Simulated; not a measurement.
# C2H8GeSi: a spread of methods and bases, part 2 of 2

Gaussian basis; the settings change from run to run. Earlier steps stand in the parts before.

## Step 9: B97M-V/def2-TZVP

Contents of in.yaml:

```yaml
crystal:
  periodic: [false, false, false]
  atoms:
    - {symbol: Si, position_ang: [-0.325708, 2.295287, 0.130359]}
    - {symbol: C, position_ang: [-0.294562, 0.497446, -0.358511]}
    - {symbol: C, position_ang: [0.301109, -0.447799, 0.371116]}
    - {symbol: Ge, position_ang: [0.340808, -2.325786, -0.127339]}
    - {symbol: H, position_ang: [0.402157, 2.455666, 1.416592]}
    - {symbol: H, position_ang: [0.320730, 3.136541, -0.913514]}
    - {symbol: H, position_ang: [-1.726020, 2.773661, 0.290128]}
    - {symbol: H, position_ang: [-0.788129, 0.206811, -1.287119]}
    - {symbol: H, position_ang: [0.796026, -0.164385, 1.299972]}
    - {symbol: H, position_ang: [-0.410573, -2.489058, -1.458525]}
    - {symbol: H, position_ang: [-0.331868, -3.184517, 0.958158]}
    - {symbol: H, position_ang: [1.793129, -2.808967, -0.287117]}
basis:
  gaussian: {orbitals: def2-TZVP}
hamiltonian: {xc: {name: B97M-V}}
output: {forces: true}
```

Command:

```bash
dft run in.yaml --threads 4 --pin off --events-out ev --progress --plain --max-ram 10444MiB
```

Log:

```text
Functional definition: B97M-V
  name "B97M-V"
  cite "Mardirossian & Head-Gordon, J. Chem. Phys. 142, 074111 (2015) doi:10.1063/1.4907719"
  cite "Becke, J. Chem. Phys. 107, 8554 (1997) doi:10.1063/1.475007"
  cite "Vydrov & Van Voorhis, J. Chem. Phys. 133, 244103 (2010) doi:10.1063/1.3521275"
  # Of w^i u^j: cxij and so on, Table III.
  parameter cx00 = 1.000
  parameter cx01 = 1.308
  parameter cx02 = 1.901
  parameter cx10 = 0.416
  parameter cx11 = 3.070
  parameter css00 = 1.000
  parameter css02 = -1.855
  parameter css10 = -5.668
  parameter css32 = -20.497
  parameter css42 = -20.364
  parameter cos00 = 1.000
  parameter cos01 = 1.573
  parameter cos03 = -6.298
  parameter cos10 = 2.535
  parameter cos32 = -6.427
  parameter b = 6.0
  parameter c = 0.01
  gx(w, u) = cx00 + cx01*u + cx02*u^2 + (cx10 + cx11*u)*w
  gss(w, u) = css00 + css02*u^2 + css10*w + (css32*w^3 + css42*w^4)*u^2
  gos(w, u) = cos00 + cos01*u + cos03*u^3 + cos10*w + cos32*w^3*u^2
  exchange = spin_sum(e_x_unif_s*gx(b97_w, b97_u_x))
  correlation = spin_sum(e_c_pw_mod_same_spin*gss(b97_w, b97_u_same))
      + integral(e_c_pw_mod_opposite_spin*gos(b97_w_opposite, b97_u_opposite)) + vv10(b, c)
1322 factors; their error is unknown
mean field evaluation 1: about -66580.4798 eV, gradient 5.4e1 eV
mean field evaluation 2: about -66567.4623 eV, gradient 8.5e1 eV
mean field evaluation 4: about -66587.8139 eV, gradient 3.0e0 eV
mean field evaluation 8: about -66587.8431 eV, gradient 2.3e-1 eV
mean field evaluation 16: about -66587.8123 eV, gradient 2.8e-4 eV
mean field -66587.81227965 eV, -2447.0569664369 hartree, gradient 5.6e-5 eV, S^2 0.000000; 0 other end points of the search recorded, 0 dependent functions left out
the calculation of the forces begins
reference -66587.81235300 eV, -2447.0569691326 hartree; 33, 33 occupied and 162, 162 virtual orbitals, 1322 factors
Total energy: -66587.81235300 eV, -2447.0569691326 hartree
Atom 0 at    -0.325708     2.295287     0.130359 Å, force    -0.008092    -0.113699    -0.047193 eV/Å
Atom 1 at    -0.294562     0.497446    -0.358511 Å, force    -0.012688     0.071813    -0.001729 eV/Å
Atom 2 at     0.301109    -0.447799     0.371116 Å, force     0.019818     0.008834     0.038285 eV/Å
Atom 3 at     0.340808    -2.325786    -0.127339 Å, force     0.005016     0.037602     0.019642 eV/Å
Atom 4 at     0.402157     2.455666     1.416592 Å, force    -0.023502    -0.001373    -0.040488 eV/Å
Atom 5 at     0.320730     3.136541    -0.913514 Å, force    -0.025406    -0.002541     0.037053 eV/Å
Atom 6 at    -1.726020     2.773661     0.290128 Å, force     0.043601     0.010077    -0.003772 eV/Å
Atom 7 at    -0.788129     0.206811    -1.287119 Å, force     0.064316     0.029420     0.118642 eV/Å
Atom 8 at     0.796026    -0.164385     1.299972 Å, force    -0.065793    -0.019579    -0.118843 eV/Å
Atom 9 at    -0.410573    -2.489058    -1.458525 Å, force    -0.004727     0.006233    -0.006405 eV/Å
Atom 10 at    -0.331868    -3.184517     0.958158 Å, force     0.000812    -0.013884     0.004296 eV/Å
Atom 11 at     1.793129    -2.808967    -0.287117 Å, force     0.006646    -0.012903     0.000512 eV/Å
Dipole moment:     0.008566    -0.055428    -0.002163 e Å
```

It took 4.5 s on 4 threads of Intel Xeon Platinum 8559C, shared host.

Largest force 0.138 eV/Å, dipole 0.27 D.

## Step 10: r2SCAN/6-31G

Set apart from the defaults: coordinates scaled by 0.96, D3(BJ) dispersion.

Contents of in.yaml:

```yaml
crystal:
  periodic: [false, false, false]
  atoms:
    - {symbol: Si, position_ang: [-0.312680, 2.203476, 0.125144]}
    - {symbol: C, position_ang: [-0.282780, 0.477548, -0.344170]}
    - {symbol: C, position_ang: [0.289064, -0.429888, 0.356271]}
    - {symbol: Ge, position_ang: [0.327176, -2.232755, -0.122246]}
    - {symbol: H, position_ang: [0.386071, 2.357439, 1.359928]}
    - {symbol: H, position_ang: [0.307901, 3.011079, -0.876973]}
    - {symbol: H, position_ang: [-1.656979, 2.662715, 0.278523]}
    - {symbol: H, position_ang: [-0.756604, 0.198539, -1.235634]}
    - {symbol: H, position_ang: [0.764185, -0.157810, 1.247973]}
    - {symbol: H, position_ang: [-0.394150, -2.389496, -1.400184]}
    - {symbol: H, position_ang: [-0.318594, -3.057136, 0.919832]}
    - {symbol: H, position_ang: [1.721404, -2.696608, -0.275632]}
basis:
  gaussian: {orbitals: 6-31G}
hamiltonian: {xc: {name: r2SCAN}, dispersion: d3bj}
output: {forces: true}
```

The command is unchanged.

Log:

```text
Warning: the engine holds no damping parameters fitted to this dispersion correction and functional, so the run takes those fitted to r2scan beside the three-body term, which d3bj leaves out (hamiltonian.dispersion, under Limitations)
Functional definition: r2SCAN
  name "r2SCAN"
  cite "Furness, Kaplan, Ning, Perdew & Sun, J. Phys. Chem. Lett. 11, 8208 (2020) doi:10.1021/acs.jpclett.0c02405"
  cite "Furness, Kaplan, Ning, Perdew & Sun, J. Phys. Chem. Lett. 11, 9248 (2020) doi:10.1021/acs.jpclett.0c03077"
  parent r2scan
  parameter k0 = 0.174
  parameter k1 = 0.065
  parameter a1 = 4.9479
  exchange = r2scan_x(k0 = k0, k1 = k1, a1 = a1)
  correlation = r2scan_c
900 factors; integrals over basis functions are off by at most 4.8e-4 eV
mean field evaluation 1: about -66579.0360 eV, gradient 4.5e1 eV
mean field evaluation 2: about -66573.9316 eV, gradient 6.1e1 eV
mean field evaluation 4: about -66584.1927 eV, gradient 1.2e0 eV
mean field evaluation 8: about -66584.1864 eV, gradient 3.3e-2 eV
mean field -66584.18635722 eV, -2446.9237162452 hartree, gradient 3.0e-6 eV, S^2 0.000000; 0 other end points of the search recorded, 0 dependent functions left out
the calculation of the forces begins
reference -66584.18637072 eV, -2446.9237167415 hartree; 33, 33 occupied and 43, 43 virtual orbitals, 900 factors
Total energy: -66584.26267506 eV, -2446.9265208743 hartree
Atom 0 at    -0.312680     2.203476     0.125144 Å, force    -0.111230     0.908224     0.084817 eV/Å
Atom 1 at    -0.282780     0.477548    -0.344170 Å, force    -1.262067     1.632124    -1.659249 eV/Å
Atom 2 at     0.289064    -0.429888     0.356271 Å, force     1.259840    -2.554765     1.377224 eV/Å
Atom 3 at     0.327176    -2.232755    -0.122246 Å, force     0.111917    -0.441282     0.057391 eV/Å
Atom 4 at     0.386071     2.357439     1.359928 Å, force     0.752772     0.203934     1.341663 eV/Å
Atom 5 at     0.307901     3.011079    -0.876973 Å, force     0.671295     0.951374    -1.069874 eV/Å
Atom 6 at    -1.656979     2.662715     0.278523 Å, force    -1.462357     0.573516     0.184587 eV/Å
Atom 7 at    -0.756604     0.198539    -1.235634 Å, force    -0.860247    -0.391419    -1.583489 eV/Å
Atom 8 at     0.764185    -0.157810     1.247973 Å, force     0.880634     0.326753     1.598122 eV/Å
Atom 9 at    -0.394150    -2.389496    -1.400184 Å, force    -0.564499    -0.119434    -0.999338 eV/Å
Atom 10 at    -0.318594    -3.057136     0.919832 Å, force    -0.491324    -0.682922     0.793274 eV/Å
Atom 11 at     1.721404    -2.696608    -0.275632 Å, force     1.075267    -0.406102    -0.125128 eV/Å
Dipole moment:     0.002164    -0.013217    -0.000324 e Å
```

Wall time 1.8 s (4 threads of Intel Xeon Platinum 8559C, shared host).

Largest force 3.164 eV/Å, dipole 0.06 D.

## Step 11: The runs in one table

```tsv
level	charge	multiplicity	geometry	functions	energy (eV)	time
SPW92/def2-SVPD	0	1	shaken	166	-66446.422	0.65 s
r2SCAN0/x2c-TZVPPall	0	1	relaxed	264	-67207.096	19 s
PBE-QIDH/def2-mTZVPP	1	2	relaxed	141	-66563.960	11 s
RPBE/aug-pcseg-2	1	2	relaxed	385	-66588.788	17 s
B2GP-PLYP/def2-mTZVP	1	2	relaxed	120	-66567.029	4.4 s
B2PLYP/x2c-TZVPPall	0	1	relaxed	264	-67194.915	4.4 s
wB97M-V/cc-pVTZ	-1	2	relaxed	249	-67076.856	40 s
B97M-V/def2-TZVP	0	1	relaxed	195	-66587.812	4.5 s
r2SCAN/6-31G	0	1	scaled	76	-66584.263	1.8 s
```

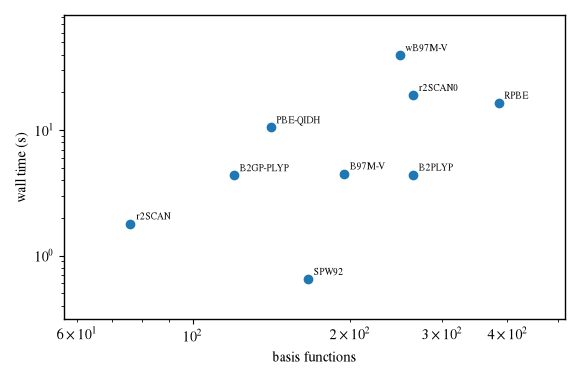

Wall time against the number of basis functions (shared host).

## Step 12: Outcome

The summary covers parts 1 to 2.

```
                                         quantity                    value
                                             runs                        9
                                         quickest  SPW92/def2-SVPD, 0.65 s
                                          slowest    wB97M-V/cc-pVTZ, 40 s
spread of total energies, same state and geometry                 619.3 eV
                  dipole, same state and geometry           0.18 to 0.27 D
```

In words: wB97M-V/cc-pVTZ took 61 times as long as SPW92/def2-SVPD. The jobs differ in tasks and options as well as level. The totals spread over 619 eV; they can't be compared across methods or bases. Some of these runs are scalar-relativistic and others not, which shifts the totals of all-electron atoms past neon by several eV an atom and more; core potentials, where a basis has them, take the core out of the total altogether. At the PBE0-D4/def2-TZVP geometry and in the same state, the sound runs without point charges leave forces up to 0.27 eV/Å (r2SCAN0/x2c-TZVPPall), against 5.2 eV/Å where the atoms were moved.
